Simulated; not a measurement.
# Vibrational spectrum of crystalline LaC₂

LaC₂ (space group I4/mmm, No. 139); a = 3.892 Å and c = 6.530 Å. The plot shows phonons computed with PBEsol from force constants that density-functional perturbation theory gave on 4 × 4 × 4 wavevectors (a plane-wave cutoff of 420 eV and 20 × 20 × 20 k-points), at the computed lattice constants. Acoustic and optical branches have colours of their own. The density of states is smoothed a little. Dots mark the points of the path between which the lines are smooth curves.

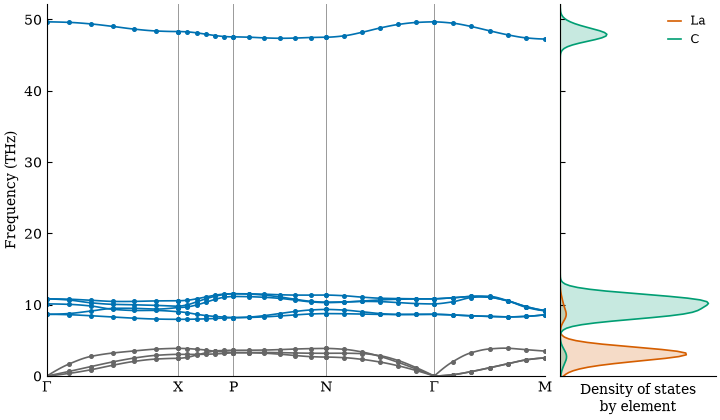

Nine branches are drawn, three for each of the three atoms of the primitive cell. On the lines shown the spectrum ends at 49.67 THz, at Γ. Between 11.54 and 47.26 THz there are no modes; this gap parts the highest branch from the rest. C takes the larger part on both sides of the gap: about 65 % under it and nearly 100 % over it. At 300 K the thermal energy kT corresponds to 6.25 THz; the harmonic heat capacity then reaches 78 % of the classical 3R per mole of atoms. The zero-point energy comes to 73 meV per atom.

| point | frequencies (THz) |
| --- | --- |
| Γ | 0.00 (3×), 8.66 (2×), 10.11, 10.82 (2×), 49.67 |
| X | 2.48, 3.04, 3.88, 7.96, 9.02, 9.61, 9.78, 10.56, 48.31 |
| P | 3.28 (2×), 3.62, 8.20 (2×), 11.16, 11.54 (2×), 47.56 |
| N | 2.66, 3.19, 3.87, 8.75, 9.34, 10.29, 10.36, 11.36, 47.51 |
| M | 2.53 (2×), 3.50, 8.59 (2×), 9.16 (2×), 9.20, 47.26 |

Cost of the run (DFPT phonons and electron-phonon coupling, PBEsol, LaC2, 3 atoms, k-mesh 20×20×20, cutoff 420 eV, q-mesh 4×4×4, dense mesh 28×28×28): 3.7 min of wall time on 1 × NVIDIA GB200 (shared by up to 2 runs) with 16 threads of Arm Neoverse V2, shared host.
